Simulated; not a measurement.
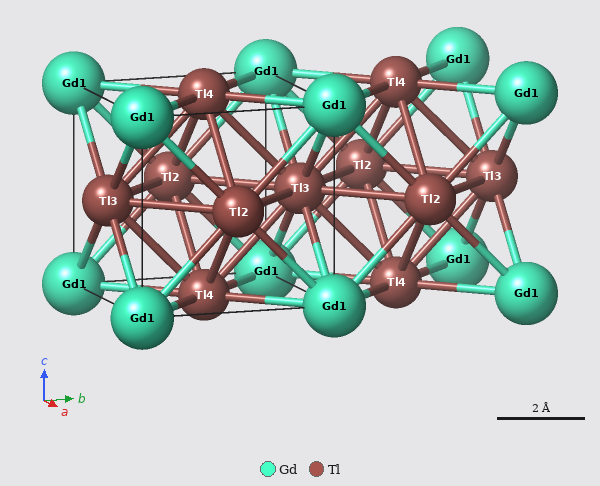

The structure (ball-and-stick view of the cell of the calculation, repeated 1 × 2 × 1, seen slightly off an axis; atoms are numbered from 1 in the order of the input). Near neighbours in the crystal (not all of them lie inside the picture): Gd has 12 Tl at 3.32 Å; Tl has 4 Gd at 3.32 Å and 8 Tl at 3.32 Å.

Single-point calculation of GdTl₃ (part 1 of 2)

- system: GdTl₃ (Pm-3m, 4 atoms in the cell)
- method: DFT, r2SCAN, plane waves, PAW, Ueff = 3 eV on Gd f, spin-polarised

The structure derives from an entry of the Crystallography Open Database. It belongs to a series of runs on one base structure; here: U = 3 eV on Gd f, orbitals not orthogonalised, PAW files. Figures and captions count atoms from 1; the log counts them from 0 in places.

Input
```yaml
crystal:
  lattice:
    - [4.69, 0.0, 0.0]
    - [0.0, 4.69, 0.0]
    - [0.0, 0.0, 4.69]
  atoms:
    - { symbol: Gd, position: [0.0, 0.0, 0.0], spin: 7.0 }
    - { symbol: Tl, position: [0.0, 0.5, 0.5] }
    - { symbol: Tl, position: [0.5, 0.0, 0.5] }
    - { symbol: Tl, position: [0.5, 0.5, 0.0] }
magnetization:
  spin_polarized: true
kpoints:
  mp_grid: { grid: [6, 6, 6] }
scf:
  occupations: { method: fermi_dirac, width: 0.05 }
hamiltonian:
  xc: r2scan
  pseudopotentials: { kind: paw }
  hubbard: { sites: [{ species: Gd, l: f, u_eff: 3 }], projectors: atomic }
output:
  forces: true
  stress: true
  eigenvalues: true
  hubbard: { sites: [{ species: Gd, l: f }] }
  populations: true
  write_density: true
  write_potential: true
  elf: true
  volumetric_format: npy
```

Launched with:
```bash
dft run input.yaml --threads 2 --pin off --max-ram 6144MiB --backend cpu --events-out ev --progress --plain --runs-dir out
```

What the program printed
```
Engine: dft, aarch64-unknown-linux-gnu
Pseudopotentials: kind: paw
Pseudopotential: Gd, paw, valence charge 18, recommended cutoff 500 eV (meta_gga), Gd.paw
Pseudopotential: Tl, paw, valence charge 13, recommended cutoff 500 eV (meta_gga), Tl.paw
Functional definition: r2SCAN
  parameter k0 = 0.174
  parameter k1 = 0.065
  parameter a1 = 4.9479
  exchange = r2scan_x(k0 = k0, k1 = k1, a1 = a1)
  correlation = r2scan_c
Crystal: 4 atoms, lattice volume = 103.162 Å³
Basis set: ecut = 500 eV, 2601 PW (Γ), exchange–correlation on 144×144×144 points (64 copies of the dense FFT grid, shifted against one another)
Bands: 39, of which v1, the nominal top of the filled ones, is band 29 counted from 1 (28 counted from 0)
Symmetry: 48 space group operations
Space group: Pm-3m (ITA 221), of the structure as read, at distance tolerance 4.7e-5 Å
Magnetic group: BNS 221.92 (UNI 1594), of the structure as read, at distance tolerance 4.7e-5 Å
k-points: 20 of 216
Non-local potential: Gd, projectors of the file, l = 0: 3, l = 1: 2, l = 2: 2, l = 3: 3
Non-local potential: Tl, projectors of the file, l = 0: 2, l = 1: 2, l = 2: 2, l = 3: 1
PAW form: soft (Blöchl's): semilocal exchange-correlation on the pseudo side does not see the compensation charge
PAW frozen core: Gd, regenerated for the run's functional (the file was generated under x = pbe(κ = 0.804, μ = 0.2195149727645171), c = pbe(β = 0.06672455060314922))
PAW frozen core: Tl, regenerated for the run's functional (the file was generated under x = pbe(κ = 0.804, μ = 0.2195149727645171), c = pbe(β = 0.06672455060314922))
PAW one-centre angular grid: Gd, 2702 points (default); XC on 224 Gauss nodes
PAW one-centre angular grid: Tl, 590 points (default); XC on 160 Gauss nodes
Initial density: superposition of atomic densities (chi_scale 0.1, normalization cell)
Starting moments: Σ|m| = 7 μB on 1 of 4 sites
Initial wavefunctions: pseudopotential atomic-orbital guess
Functional: x = r2scan, c = r2scan; τ floored in thin density (d = 2e-4 eV/Å³)
iter 1 solved again at ethr=1.49e-3 eV; its pass at ethr=3.10e-3 eV (dr2=8.47e-1 eV) is discarded
SCF iter   1: F=—  HF=-43722.221333 eV  |F-HF|=—  |Δ(HF+E_count)|=         —  Δρ=3.23e-2 (↑1.36e-2 ↓3.23e-2)  dr2=8.30e-1  dr2_τ=1.54e-2  dr2_m=3.71e-1  M=7.168 μB ∫|m|=7.271 μB  β_m=1.00  ethr=1.49e-3  ⟨swp⟩=2.3  Hψ=8420  notcnv=0
Mixer restart at iter 1: flushing history
preconditioner: auto → Kerker (q_TF=auto, 2.471 Å⁻¹)  [metal: Δε(μ)=0.104 eV  Ē_g=13.055 eV  σ=0.050 eV  W_gap=0.48  n_scr=26 (ndim 8)  ℏωp=27.1 eV  f_vac=0.000  D(μ)=1.22/eV (n_scr^D=6)]
spin=Collinear: Kerker preconditioning applied to the charge; magnetization (m = ρ↑ − ρ↓) channel mixes plain (no charge-response kernel on spin).
SCF iter   2: F=—  HF=-43722.474035 eV  |F-HF|=—  |Δ(HF+E_count)|=   2.53e-1  Δρ=1.43e-2 (↑1.04e-2 ↓1.43e-2)  dr2=5.58e-1  dr2_τ=3.87e-3  dr2_m=8.24e-3  M=7.171 μB ∫|m|=7.310 μB  β_m=1.00  ethr=1.46e-3  ⟨swp⟩=3.0  Hψ=3476  notcnv=0  defer=31  κ⁻¹=1.0e0(r=1)
SCF iter   3: F=—  HF=-43722.813474 eV  |F-HF|=—  |Δ(HF+E_count)|=   3.39e-1  Δρ=9.71e-3 (↑8.16e-3 ↓9.71e-3)  dr2=3.25e-1  dr2_τ=1.48e-3  dr2_m=9.64e-4  M=7.199 μB ∫|m|=7.364 μB  β_m=1.00  ethr=9.80e-4  ⟨swp⟩=2.3  Hψ=2449  notcnv=0  defer=53  κ⁻¹=9.6e-2(r=2)
SCF iter   4: F=—  HF=-43723.141663 eV  |F-HF|=—  |Δ(HF+E_count)|=   3.28e-1  Δρ=3.43e-3 (↑3.43e-3 ↓3.39e-3)  dr2=2.89e-2  dr2_τ=3.09e-4  dr2_m=5.89e-3  M=7.254 μB ∫|m|=7.434 μB  β_m=1.00  ethr=5.70e-4  ⟨swp⟩=2.9  Hψ=3329  notcnv=0  defer=58  κ⁻¹=2.4e-2(r=3)
SCF iter   5: F=—  HF=-43723.139931 eV  |F-HF|=—  |Δ(HF+E_count)|=   1.73e-3  Δρ=1.58e-3 (↑1.50e-3 ↓1.58e-3)  dr2=1.34e-2  dr2_τ=1.03e-4  dr2_m=2.52e-5  M=7.268 μB ∫|m|=7.443 μB  β_m=1.00  ethr=5.07e-5  ⟨swp⟩=2.0  Hψ=3217  notcnv=0  defer=58  κ⁻¹=3.9e-3(r=4)
SCF iter   6: F=—  HF=-43723.138310 eV  |F-HF|=—  |Δ(HF+E_count)|=   1.62e-3  Δρ=1.52e-3 (↑1.52e-3 ↓7.19e-4)  dr2=3.24e-3  dr2_τ=5.92e-5  dr2_m=3.03e-4  M=7.282 μB ∫|m|=7.465 μB  β_m=1.00  ethr=2.36e-5  ⟨swp⟩=2.1  Hψ=3064  notcnv=0  defer=58  κ⁻¹=1.1e-3(r=5)
SCF iter   7: F=—  HF=-43723.148395 eV  |F-HF|=—  |Δ(HF+E_count)|=   1.01e-2  Δρ=8.87e-4 (↑8.87e-4 ↓7.38e-4)  dr2=2.62e-3  dr2_τ=1.52e-5  dr2_m=1.42e-5  M=7.279 μB ∫|m|=7.464 μB  β_m=1.00  ethr=5.69e-6  ⟨swp⟩=2.0  Hψ=2810  notcnv=0  defer=58  κ⁻¹=1.2e-4(r=6)
SCF iter   8: F=—  HF=-43723.150335 eV  |F-HF|=—  |Δ(HF+E_count)|=   1.94e-3  Δρ=5.71e-4 (↑4.56e-4 ↓5.71e-4)  dr2=1.39e-3  dr2_τ=2.79e-6  dr2_m=4.84e-6  M=7.277 μB ∫|m|=7.459 μB  β_m=1.00  ethr=4.60e-6  ⟨swp⟩=2.0  Hψ=2562  notcnv=0  defer=58  κ⁻¹=6.0e-5(r=7)
SCF iter   9: F=—  HF=-43723.149864 eV  |F-HF|=—  |Δ(HF+E_count)|=   4.71e-4  Δρ=1.57e-4 (↑1.57e-4 ↓1.14e-4)  dr2=7.79e-5  dr2_τ=8.82e-7  dr2_m=9.23e-7  M=7.273 μB ∫|m|=7.452 μB  β_m=1.00  ethr=2.44e-6  ⟨swp⟩=2.0  Hψ=2893  notcnv=0  defer=58  κ⁻¹=5.7e-6(r=8)
SCF iter  10: F=—  HF=-43723.150203 eV  |F-HF|=—  |Δ(HF+E_count)|=   3.39e-4  Δρ=8.57e-5 (↑8.21e-5 ↓8.57e-5)  dr2=3.39e-5  dr2_τ=3.14e-7  dr2_m=4.75e-8  M=7.274 μB ∫|m|=7.454 μB  β_m=1.00  ethr=1.37e-7  ⟨swp⟩=2.0  Hψ=2753  notcnv=0  defer=58  κ⁻¹=4.8e-6(r=8)
SCF iter  11: F=—  HF=-43723.150217 eV  |F-HF|=—  |Δ(HF+E_count)|=   1.38e-5  Δρ=5.02e-5 (↑4.05e-5 ↓5.02e-5)  dr2=5.98e-6  dr2_τ=5.34e-8  dr2_m=7.37e-8  M=7.274 μB ∫|m|=7.454 μB  β_m=1.00  ethr=5.94e-8  ⟨swp⟩=2.0  Hψ=2738  notcnv=0  defer=58  κ⁻¹=2.0e-6(r=8)
SCF iter  12: F=—  HF=-43723.150231 eV  |F-HF|=—  |Δ(HF+E_count)|=   1.40e-5  Δρ=3.05e-5 (↑3.05e-5 ↓1.96e-5)  dr2=1.52e-6  dr2_τ=3.03e-8  dr2_m=1.18e-7  M=7.273 μB ∫|m|=7.454 μB  β_m=1.00  ethr=1.05e-8  ⟨swp⟩=2.0  Hψ=2714  notcnv=0  defer=58  κ⁻¹=6.4e-6(r=8)
SCF iter  13: F=—  HF=-43723.150230 eV  |F-HF|=—  |Δ(HF+E_count)|=   8.94e-7  Δρ=7.46e-6 (↑6.43e-6 ↓7.46e-6)  dr2=1.13e-7  dr2_τ=3.25e-9  dr2_m=5.71e-9  M=7.273 μB ∫|m|=7.454 μB  β_m=1.00  ethr=2.67e-9  ⟨swp⟩=2.0  Hψ=2706  notcnv=0  defer=58  κ⁻¹=8.5e-6(r=8)
SCF iter  14: F=—  HF=-43723.150230 eV  |F-HF|=—  |Δ(HF+E_count)|=   1.55e-7  Δρ=5.47e-6 (↑5.47e-6 ↓4.97e-6)  dr2=6.70e-8  dr2_τ=1.37e-9  dr2_m=6.14e-10  M=7.273 μB ∫|m|=7.454 μB  β_m=1.00  ethr=1.97e-10  ⟨swp⟩=2.0  Hψ=2707  notcnv=0  defer=58  κ⁻¹=4.6e-6(r=8)
SCF iter  15: F=—  HF=-43723.150230 eV  |F-HF|=—  |Δ(HF+E_count)|=   5.20e-7  Δρ=2.40e-6 (↑2.40e-6 ↓1.80e-6)  dr2=1.31e-8  dr2_τ=1.14e-10  dr2_m=1.18e-9  M=7.273 μB ∫|m|=7.454 μB  β_m=1.00  ethr=1.18e-10  ⟨swp⟩=2.0  Hψ=2713  notcnv=0  defer=58  κ⁻¹=2.7e-6(r=8)
SCF iter  16: F=—  HF=-43723.150230 eV  |F-HF|=—  |Δ(HF+E_count)|=   1.68e-8  Δρ=1.32e-6 (↑1.32e-6 ↓1.25e-6)  dr2=4.41e-9  dr2_τ=1.41e-10  dr2_m=3.20e-10  M=7.273 μB ∫|m|=7.454 μB  β_m=1.00  ethr=2.29e-11  ⟨swp⟩=11.8  Hψ=9672  notcnv=0  κ⁻¹=4.5e-7(r=8)
SCF iter  17: F=-43723.150230 eV  HF=-43723.150230 eV  |F-HF|=5.61e-9  |Δ(HF+E_count)|=   1.27e-8  Δρ=7.07e-7 (↑7.03e-7 ↓7.07e-7)  dr2=1.21e-9  dr2_τ=4.82e-11  dr2_m=3.33e-11  M=7.273 μB ∫|m|=7.454 μB  ethr=7.74e-12  ⟨swp⟩=7.5  Hψ=8276  notcnv=0
SCF 1 converged in 17 iterations: F = -43723.150230 eV  dr2 = 1.21e-9
  greatest PAW one-centre occupation: 0.990 electrons in one spin orbital (limit 2), on the Gd atom at site 0 (counted from 0), in its partial waves of l = 3
```

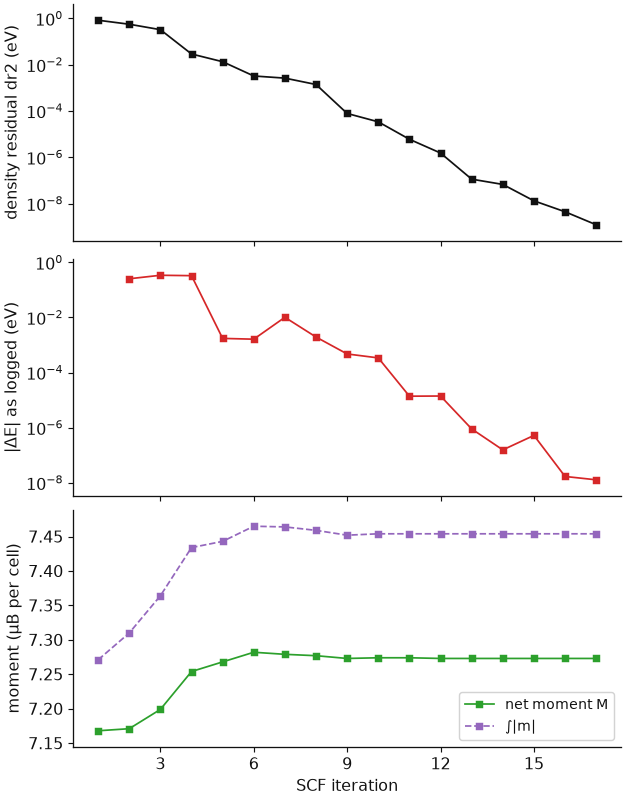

Convergence of the self-consistent field: density residual dr2, size of the energy change and magnetic moment against the SCF iteration. The residual falls at every step. The net moment goes from 7.2 to 7.3 μB per cell.

```
this state was not tested for a lower state beside it, because the mixer in use, unlike msr1, does not test its closes by its own steps (another_mixer; see scf.mixing.algorithm and scf.lower_state_search)
SCF converged after 17 iterations
Magnetization: 7.2733 μB (32.1367 up, 24.8633 down)
Absolute magnetization: 7.4536 μB (∫|ρ↑−ρ↓|, with the PAW one-centre terms)
Spin contamination: 0.0306 ħ² per cell (⟨S²⟩ above its minimum at these occupations)
Per-site moments (μB) at R_I (Å): [(7.214081374933949, 1.3679864565530246), (-0.013309808736100047, 1.3679864565530246), (-0.01330980873610002, 1.3679864565530246), (-0.013309808736098456, 1.3679864565530246)]
Free energy (F): -43723.150230 eV
Harris-Foulkes:  -43723.150230 eV  (|F-HF|=5.61e-9)
Internal energy: -43723.140857 eV  (E = F + TS)
E sigma→0 (E₀):  -43723.145544 eV
Entropy (-TS):   -0.009374 eV (-2.343 meV/atom)
Fermi energy:    13.061654 eV
--- Per-component energies (eV) ---
  E_band       = 50.321133
  E_kinetic    = 1414.046280
  E_local      = -4382.423675  (includes V_loc(G=0)·N_el)
  E_nonlocal   = 1233.383750
  E_hartree    = 1720.034791
  E_xc         = -882.342969
  E_vxc        = -755.557188  (∫ρ·V_xc dr)
  E_hubbard    = 0.060885  (on-site DFT+U / exact-exchange correction)
  E_vhub       = -10.414626  (the Hubbard potential's part of the band-sum identity)
  E_paw        = -37047.499839  (= ΣΔE_a)
  E_vpaw       = -940.489791  (= ΣTr[D̂ρ^β])
  E_aug_tail   = 0.000056  (compensation charges beyond the density's cutoff)
  E_vtau       = 51.707392  (kinetic-family band-sum trace: ∫τ·v_τ [+ j·A + Jᵃ·Aᵃ] dr)
  E_ewald      = -5781.858745
  E_core_change = 3.458608  (= ΣΔE_core)
  E_smearing   = -0.009374  (= −TS)
  E_closure    = -0.000000  (closes the sum)
  Σ components = -43723.150230   (vs F -43723.150230, Δ=0.00e0)
--- Forces (eV/Å), atoms counted from 1 ---
  atom   1  Gd    -0.00000000     0.00000000     0.00000000
  atom   2  Tl     0.00000000     0.00000000    -0.00000000
  atom   3  Tl     0.00000000    -0.00000000    -0.00000000
  atom   4  Tl     0.00000000     0.00000000    -0.00000000
  max |Σ_I F_I| component: 7.61e-29 eV/Å
--- Stress (GPa, compression-positive) ---
        2.336387       0.000000       0.000000
        0.000000       2.336387      -0.000000
        0.000000      -0.000000       2.336387
  P = ⅓ Tr σ = 2.3364 GPa (23.364 kbar)
--- Band table (eV; the first three rows and the last of 40) ---
  k-point 0 ↑: bands = ["-34.5481", "-11.2666", "-11.2666", "-11.2666", "0.4318", "0.4410", "0.4410", "0.4410", "0.6773", "0.6773", "1.0298", "1.0298", "1.0298", "1.2478", "1.2478", "1.4980", "1.5698", "1.5698", "1.5698", "2.4904", "5.4075", "5.4075", "5.4075", "5.4187", "5.4187", "5.4187", "5.4210", "8.9255", "8.9255", "11.6295", "11.6295", "11.6295", "15.0724", "15.0724", "15.0724", "15.7955", "15.7955", "16.8145", "17.2223"]
  k-point 1 ↑: bands = ["-34.5479", "-11.2765", "-11.2671", "-11.2671", "0.4579", "0.4837", "0.5019", "0.5019", "0.7000", "0.7320", "1.0114", "1.0381", "1.0381", "1.2079", "1.2477", "1.4589", "1.4836", "1.4836", "1.5698", "2.7258", "5.4031", "5.4115", "5.4115", "5.4168", "5.4224", "5.4227", "5.4227", "7.8872", "9.0613", "11.6544", "11.6544", "12.3886", "14.3192", "14.7960", "14.7960", "15.0570", "15.9414", "17.5858", "17.8575"]
  k-point 2 ↑: bands = ["-34.5476", "-11.2962", "-11.2683", "-11.2683", "0.4957", "0.6111", "0.6714", "0.6714", "0.7517", "0.8695", "0.9706", "1.0479", "1.0479", "1.0939", "1.2405", "1.2716", "1.2716", "1.3599", "1.5700", "3.4172", "5.3945", "5.4087", "5.4175", "5.4175", "5.4252", "5.4331", "5.4331", "6.2303", "9.4238", "11.6293", "11.6293", "12.7562", "13.4856", "14.7812", "14.7812", "15.0264", "16.0779", "17.4178", "17.7589"]
  k-point 19 ↓: bands = ["-30.7938", "-8.6124", "-8.6124", "-8.6124", "0.5752", "0.5752", "0.5752", "0.5979", "0.7856", "0.7856", "0.7856", "1.0751", "1.0751", "1.0751", "1.1352", "1.1352", "1.4953", "1.4953", "1.4953", "6.9518", "6.9518", "6.9518", "9.5868", "10.9429", "10.9429", "10.9429", "15.5269", "15.5269", "15.5269", "15.5594", "15.5594", "15.5594", "15.6220", "16.6546", "17.0434", "17.0434", "18.0927", "18.0927", "18.0927"]
Occupation matrices written to [file]
--- Löwdin populations: 4 sites ---
  site symbol       q [e]    m [muB]
     0     Gd     17.6921     7.3694
     1     Tl     13.0765    -0.0360
     2     Tl     13.0765    -0.0360
     3     Tl     13.0765    -0.0360
  spilling = 0.001377 (of n_electrons = 57.000000)
--- Occupation matrices: 1 shell (run DFT+U table (atomic); ε = 3.47e-4) ---
  Gd0 f_4F: site group Oh (m-3m)
  Gd0 f_4F up     Tr n = 6.9918  λ = 0.999 0.999 0.999 0.999 0.999 0.999 0.999  [7× z3 0.14 (T1u 0.43) T1u(0.43)]
  Gd0 f_4F dn     Tr n = 0.0325  λ = 0.004 0.004 0.004 0.004 0.006 0.006 0.006  [4× z3 0.25 (T1u 0.75) T1u(0.75) | 3× z(x2-y2) 0.33 (T2u 1.00) T2u(1.00)]
  Tr n, λ and their labels are of the run-group-symmetrised matrices; stabiliser: 48 of 96 elements of G0×{1,Θ} (closed), max defect 4.7e-15 at τ = 7.4e-5
```

Run time: the run behind this (4 atoms in its input) took 26 s of wall time on 2 threads of Arm Neoverse V1, with a peak memory of 0.77 GiB. The host was shared, so the time is rough. The program was a development build.
